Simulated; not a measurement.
# Angle-resolved view of the (100) face of hcp Tl (8-atom slab), part 3 of 3

How far below the vacuum do the levels of the (100) face of hcp Tl (8-atom slab) lie, and where along the normal do they sit?

DFT, PBE, plane-wave PAW, default files, scalar-relativistic (the session's first sound run).

So far, work function, upper face (eV): step 3 (relaxation) 3.56; step 4 (bands by layer) 3.55.

## Step 5: With spin–orbit coupling

This step: DFT, PBE, plane-wave PAW, default files, with spin-orbit coupling.

Spin–orbit coupling splits and shifts levels of heavy atoms, so the bands are solved again with spinors.

The input, input.yaml:

```yaml
crystal:
  lattice:
    - [3.456, 0.0, 0.0]
    - [0.0, 5.525, 0.0]
    - [0.0, 0.0, 23.9742739168]
  atoms:
    - { symbol: Tl, position: [0.5, 0.75, 0.7378088636] }
    - { symbol: Tl, position: [0.5, 0.25, 0.6613314391] }
    - { symbol: Tl, position: [1.0, 0.75, 0.6082223439] }
    - { symbol: Tl, position: [1.0, 0.25, 0.520806913] }
    - { symbol: Tl, position: [0.5, 0.75, 0.479193087] }
    - { symbol: Tl, position: [0.5, 0.25, 0.3917776561] }
    - { symbol: Tl, position: [1.0, 0.75, 0.3386685609] }
    - { symbol: Tl, position: [1.0, 0.25, 0.2621911364] }
kpoints:
  mp_grid: { grid: [12, 8, 1] }
  band_path:
    path:
      - [0.5, 0.0, 0.0]
      - [0.0, 0.0, 0.0]
      - [0.0, 0.5, 0.0]
      - [0.5, 0.5, 0.0]
      - [0.5, 0.0, 0.0]
    npoints: 15
scf:
  occupations: { method: fermi_dirac, width: 0.05 }
  n_extra_bands: 32
hamiltonian:
  xc: pbe
  pseudopotentials: { kind: paw_fr }
output:
  forces: true
  write_potential: true
  volumetric_format: []
  fatbands: true
magnetization:
  noncollinear: true
  spin_orbit: true
```

Run with:

```
$ dft run input.yaml --threads 4 --pin off --max-ram 12288MiB --backend cpu --events-out ev --progress --plain --runs-dir out
```

Numbers of over 12 decimals in the logs are rounded to 6 here.

The program printed:

```text
[...]
non-collinear run that drives no moment, with spin-orbit: no starting moment large enough to seed its density (crystal.atoms[].spin), no starting occupations that ask for one, no magnetisation constraint and no magnetic field, so the semilocal B_xc is pinned to zero
Crystal: 8 atoms, lattice volume = 457.774 Å³
Basis set: ecut = 420 eV, 8961 PW (Γ), exchange–correlation on 48×80×324 points (8 copies of the dense FFT grid, shifted against one another)
Bands: 136, of which v1, the nominal top of the filled ones, is band 104 counted from 1 (103 counted from 0)
Symmetry: 8 space group operations + 8 with time reversal
[...]
k-points: 35 of 96
Projection manifold: j_resolved (fully-relativistic pseudo-atomic orbitals)
[...]
SCF iter   1: F=—  HF=-91839.274191 eV  |F-HF|=—  |Δ(HF+E_count)|=         —  Δρ=8.43e-3  dr2=3.84e0  dr2_m=0.00e0 (ungated)  ethr=3.10e-3  |M|=0.00e0 ∫|m|=0.00e0 μB  |m|>n=0.0e0 m-floor=0.0e0 τ_xc=0.0e0  β_m=1.00  ⟨swp⟩=6.0  Hψ=10598  notcnv=0  defer=246
[...]
spin=Noncollinear: LDOS preconditioning applied to the charge; magnetization (m_x, m_y, m_z) channels mix plain (no charge-response kernel on spin).
SCF iter   2: F=—  HF=-91838.923426 eV  |F-HF|=—  |Δ(HF+E_count)|=   3.51e-1  Δρ=6.64e-3  dr2=3.09e-1  dr2_m=0.00e0 (ungated)  ethr=3.10e-3  |M|=0.00e0 ∫|m|=0.00e0 μB  |m|>n=0.0e0 m-floor=0.0e0 τ_xc=0.0e0  β_m=0.93  ⟨swp⟩=3.0  Hψ=4760  notcnv=0  defer=696
[...]
SCF iter   9: F=-91838.863641 eV  HF=-91838.863641 eV  |F-HF|=7.71e-9  |Δ(HF+E_count)|=   1.48e-8  Δρ=1.75e-6  dr2=3.35e-8  dr2_m=0.00e0 (ungated)  ethr=9.62e-11  |M|=0.00e0 ∫|m|=0.00e0 μB  |m|>n=0.0e0 m-floor=0.0e0 τ_xc=0.0e0  ⟨swp⟩=19.7  Hψ=20106  notcnv=0
SCF 1 converged in 9 iterations: F = -91838.863641 eV  dr2 = 3.35e-8
[...]
SCF converged after 9 iterations
Magnetization: |M| = 0.0000 μB,  M = (+0.0000, +0.0000, +0.0000) μB
Absolute magnetization: 0.0000 μB (∫|m|)
  site 0: m = (+0.0000, +0.0000, +0.0000) μB, |m| = 0.0000 μB  (R = 1.37 Å)
  site 1: m = (+0.0000, +0.0000, +0.0000) μB, |m| = 0.0000 μB  (R = 1.37 Å)
  site 2: m = (+0.0000, +0.0000, +0.0000) μB, |m| = 0.0000 μB  (R = 1.43 Å)
  site 3: m = (+0.0000, +0.0000, +0.0000) μB, |m| = 0.0000 μB  (R = 1.41 Å)
  site 4: m = (+0.0000, +0.0000, +0.0000) μB, |m| = 0.0000 μB  (R = 1.41 Å)
  site 5: m = (+0.0000, +0.0000, +0.0000) μB, |m| = 0.0000 μB  (R = 1.43 Å)
  site 6: m = (+0.0000, +0.0000, +0.0000) μB, |m| = 0.0000 μB  (R = 1.37 Å)
  site 7: m = (+0.0000, +0.0000, +0.0000) μB, |m| = 0.0000 μB  (R = 1.37 Å)
Free energy (F): -91838.863641 eV
[...]
Internal energy: -91838.813961 eV  (E = F + TS)
E sigma→0 (E₀):  -91838.838801 eV
Entropy (-TS):   -0.049680 eV (-6.210 meV/atom)
Fermi energy:    3.290209 eV
[...]
--- Forces (eV/Å), atoms counted from 1 ---
  atom   1  Tl     0.00000000     0.00000000    -0.00804032
  atom   2  Tl     0.00000000     0.00000000     0.00365027
  atom   3  Tl     0.00000000     0.00000000    -0.02463024
  atom   4  Tl     0.00000000     0.00000000     0.15193184
  atom   5  Tl     0.00000000     0.00000000    -0.15193184
  atom   6  Tl     0.00000000     0.00000000     0.02463024
  atom   7  Tl     0.00000000     0.00000000    -0.00365027
  atom   8  Tl     0.00000000     0.00000000     0.00804032
  max |Σ_I F_I| component: 1.73e-18 eV/Å
--- Band table (eV; the first three rows and the last of 35) ---
  k-point 0: bands = [... 100 lower, 2.4989, 2.4989, 2.6844, 2.6844, 3.7124, 3.7124, 3.9961, 3.9961, ... 28 higher]
  k-point 1: bands = [... 100 lower, 2.2946, 2.2946, 3.0146, 3.0146, 3.5306, 3.5306, 3.9653, 3.9653, ... 28 higher]
  k-point 2: bands = [... 100 lower, 2.9627, 2.9627, 3.2109, 3.2109, 3.3402, 3.3402, 4.2258, 4.2258, ... 28 higher]
  k-point 34: bands = [... 100 lower, 1.7711, 1.7711, 1.7711, 1.7711, 2.4572, 2.4572, 2.4572, 2.4572, ... 28 higher]
```

The job ended after 11 min (4 threads of Arm Neoverse V2, shared host; peak memory 5.2 GiB).

Numbers from this step:

| Quantity | Value |
| --- | --- |
| free energy | -91838.8636 eV |
| energy at zero smearing | -91838.8388 eV |
| smearing term TS | 0.04968 eV |
| Fermi energy | 3.290 eV |
| work function, upper face | 3.691 eV |
| work function, lower face | 3.691 eV |

The electronic bands at the labelled points (eV, zero at the Fermi level; # counts the bands kept):

```tsv
point	#13	#14	#17	#18	#21	#22	#23	#24
X	-0.43	-0.43	0.27	0.27	0.62	0.62	0.62	0.62
Γ	-0.79	-0.79	0.42	0.42	1.57	1.57	1.94	1.94
Y	-0.28	-0.28	1.51	1.51	3.00	3.00	3.00	3.00
S	-1.52	-1.52	-0.83	-0.83	-0.37	-0.37	-0.37	-0.37
X	-0.43	-0.43	0.27	0.27	0.62	0.62	0.62	0.62
```

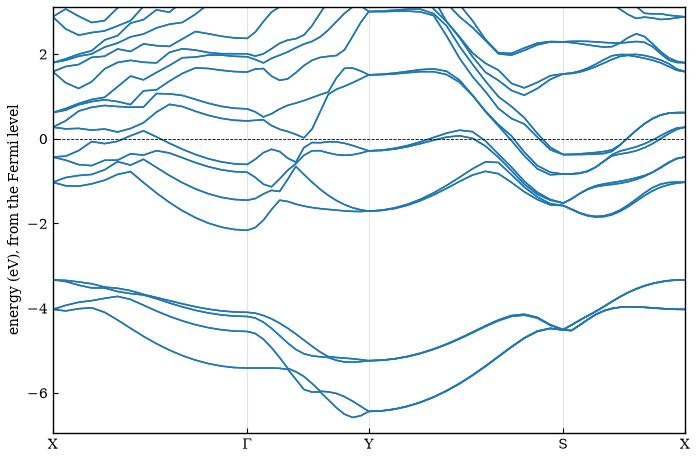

Electronic bands along the path.

Side by side:

```tsv
quantity	this run	base run	difference
work function, upper face (eV)	3.6907	3.5543	0.136
work function, lower face (eV)	3.6907	3.5543	0.136
```

The two runs differ clearly in the work function, upper face: 3.69 eV against 3.55 eV.

## Step 6: Maps in the surface zone

This step: DFT, PBE, plane-wave PAW, default files, scalar-relativistic.

Analysers record intensity over the zone at fixed energy, so the same weights are taken on a square grid of wave vectors.

The input, input.yaml:

```yaml
crystal:
  lattice:
    - [3.456, 0.0, 0.0]
    - [0.0, 5.525, 0.0]
    - [0.0, 0.0, 23.9742739168]
  atoms:
    - { symbol: Tl, position: [0.5, 0.75, 0.7378088636] }
    - { symbol: Tl, position: [0.5, 0.25, 0.6613314391] }
    - { symbol: Tl, position: [1.0, 0.75, 0.6082223439] }
    - { symbol: Tl, position: [1.0, 0.25, 0.520806913] }
    - { symbol: Tl, position: [0.5, 0.75, 0.479193087] }
    - { symbol: Tl, position: [0.5, 0.25, 0.3917776561] }
    - { symbol: Tl, position: [1.0, 0.75, 0.3386685609] }
    - { symbol: Tl, position: [1.0, 0.25, 0.2621911364] }
kpoints:
  mp_grid: { grid: [12, 8, 1] }
scf:
  occupations: { method: fermi_dirac, width: 0.05 }
  n_extra_bands: 16
hamiltonian:
  xc: pbe
  pseudopotentials: { kind: paw }
output:
  forces: true
  write_potential: true
  volumetric_format: []
  eigenstates:
    kpoints:
      - [0.3801055, 0.0089939, 0.0]
      - [0.442095, 0.0089939, 0.0]
      - [-0.4959156, 0.0089939, 0.0]
      - [-0.4339261, 0.0089939, 0.0]
      - [-0.3719367, 0.0089939, 0.0]
      - [-0.3099472, 0.0089939, 0.0]
      # [... 113 more points ...]
      - [-0.0619894, 0.0, 0.0]
      - [0.0, 0.0, 0.0]
    e_range: [-3.0, 1.5]
    unfold:
      supercell_matrix: [[1, 0, 0], [0, 1, 0], [0, 0, 1]]
      layers:
        axis: 3
        edges: [0.095345, 0.365224, 0.396967, 0.603033, 0.634776, 0.904654]
```

The program printed:

```text
[...]
Crystal: 8 atoms, lattice volume = 457.774 Å³
Basis set: ecut = 420 eV, 8961 PW (Γ), exchange–correlation on 48×80×324 points (8 copies of the dense FFT grid, shifted against one another)
Bands: 68, of which v1, the nominal top of the filled ones, is band 52 counted from 1 (51 counted from 0)
Symmetry: 8 space group operations
[...]
k-points: 35 of 96
[...]
SCF iter   1: F=—  HF=-91552.313366 eV  |F-HF|=—  |Δ(HF+E_count)|=         —  Δρ=1.23e-3  dr2=1.48e-1  ethr=1.77e-3  ⟨swp⟩=6.1  Hψ=10032  notcnv=0  defer=58
[...]
SCF iter   7: F=-91552.303176 eV  HF=-91552.303176 eV  |F-HF|=5.12e-9  |Δ(HF+E_count)|=   1.86e-8  Δρ=2.51e-6  dr2=5.41e-8  ethr=9.62e-11  ⟨swp⟩=17.2  Hψ=19998  notcnv=0
SCF 1 converged in 7 iterations: F = -91552.303176 eV  dr2 = 5.41e-8
[...]
SCF converged after 7 iterations
Free energy (F): -91552.303176 eV
[...]
Internal energy: -91552.251645 eV  (E = F + TS)
E sigma→0 (E₀):  -91552.277411 eV
Entropy (-TS):   -0.051531 eV (-6.441 meV/atom)
Fermi energy:    3.457908 eV
[...]
--- Forces (eV/Å), atoms counted from 1 ---
  atom   1  Tl     0.00000000     0.00000000     0.04335634
  atom   2  Tl     0.00000000     0.00000000     0.05120932
  atom   3  Tl     0.00000000     0.00000000    -0.06260498
  atom   4  Tl     0.00000000     0.00000000     0.15712266
  atom   5  Tl     0.00000000     0.00000000    -0.15712266
  atom   6  Tl     0.00000000     0.00000000     0.06260498
  atom   7  Tl     0.00000000     0.00000000    -0.05120932
  atom   8  Tl     0.00000000     0.00000000    -0.04335634
  max |Σ_I F_I| component: 6.94e-18 eV/Å
--- Band table (eV; the first three rows and the last of 35) ---
  k-point 0: bands = [... 48 lower, 1.2281, 1.9612, 2.6049, 2.9286, 3.6946, 4.1063, 4.9550, 5.2496, ... 12 higher]
  k-point 1: bands = [... 48 lower, 1.8996, 2.1323, 2.4108, 3.2946, 3.6164, 3.9158, 4.7110, 5.3441, ... 12 higher]
  k-point 2: bands = [... 48 lower, 1.7753, 2.4666, 3.0911, 3.3227, 3.4706, 4.3158, 5.1412, 5.6634, ... 12 higher]
  k-point 34: bands = [... 48 lower, 1.8169, 1.8169, 1.8774, 1.8774, 2.5845, 2.5845, 3.0704, 3.0704, ... 12 higher]
```

The job ended after 63 s (4 threads; peak memory 2 GiB).

This step gave:

- free energy: -91552.3032 eV
- energy at zero smearing: -91552.2774 eV
- smearing term TS: 0.05153 eV
- Fermi energy: 3.458 eV
- work function, upper face: 3.554 eV
- work function, lower face: 3.554 eV

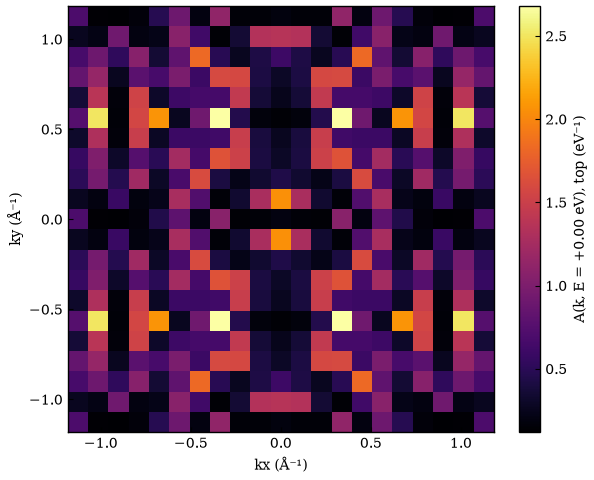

A(k, E = +0.00 eV), top over kx and ky. Zero: Fermi level; centre [0, 0, 0]; axes [1, 0, 0], [0, 1, 0].

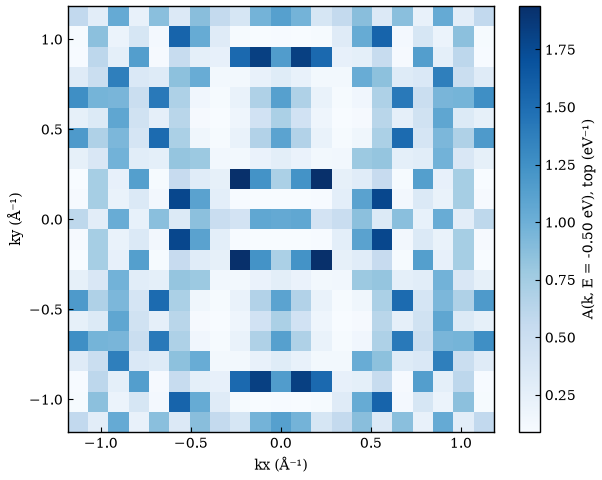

A(k, E = -0.50 eV), top over kx and ky. Zero: Fermi level; centre [0, 0, 0]; axes [1, 0, 0], [0, 1, 0].

Levels are drawn here with a half width of 0.08 eV, so heights of A(k,E) don't compare between steps with other widths.

In the map at +0.00 eV the intensity peaks 0.66 Å⁻¹ from the map's centre (the map runs past the first zone), and 33 % of the points pass 30 % of that peak; the grid step of 0.11 Å⁻¹ is coarse against sharp contours.

## Step 7: Outcome

```
work function : 3.55 eV
```

In words: The Fermi level of the (100) face of hcp Tl (8-atom slab) lies 3.55 eV below the vacuum. No level with weight over 0.3 between −3.0 and 3.0 eV at the labelled points has over 36 % of its weight in the top region and under 6 % in the middle, the test used here for a surface state; levels near these limits can still be surface states of a thicker slab. At 21.2 eV the valence spectrum has its highest listed peaks within 9.85 eV at 0.3 eV (Tl 6p) and 5.3 eV (Tl 6p). At 1486.7 eV the valence spectrum has its highest listed peak within 13 eV at 11.4 eV (Tl 5d). The shell named is the one with most of the intensity, cross sections included, not always the one with most states there. With spin-orbit coupling on, the work function moves from 3.55 to 3.69 eV. Semilocal functionals put filled localised shells such as Tl 5d too near the top of the filled states. Small or evenly spaced maxima in the DOS and spectra can be ripples of the k-mesh or the slab's few quantum-well levels. The slab's own atoms span 11.4 Å, so bulk bands appear as a few quantum-well levels, and states of the two faces can mix.

[Logs are printed without paths, hosts, clocks, repeated set-up lines and the standing remarks that a program may print on its own settings, such as how far it seeks lower states.]

[Hosts, paths, dates, database ids (printed as entryN), source tags and the programs' standing remarks are cut or masked in the printed files.]

[Maps of the electrostatic potential energy from the program leave out the sawtooth potential of an applied field or a dipole correction, so their vacuum need not be flat; work functions include it.]
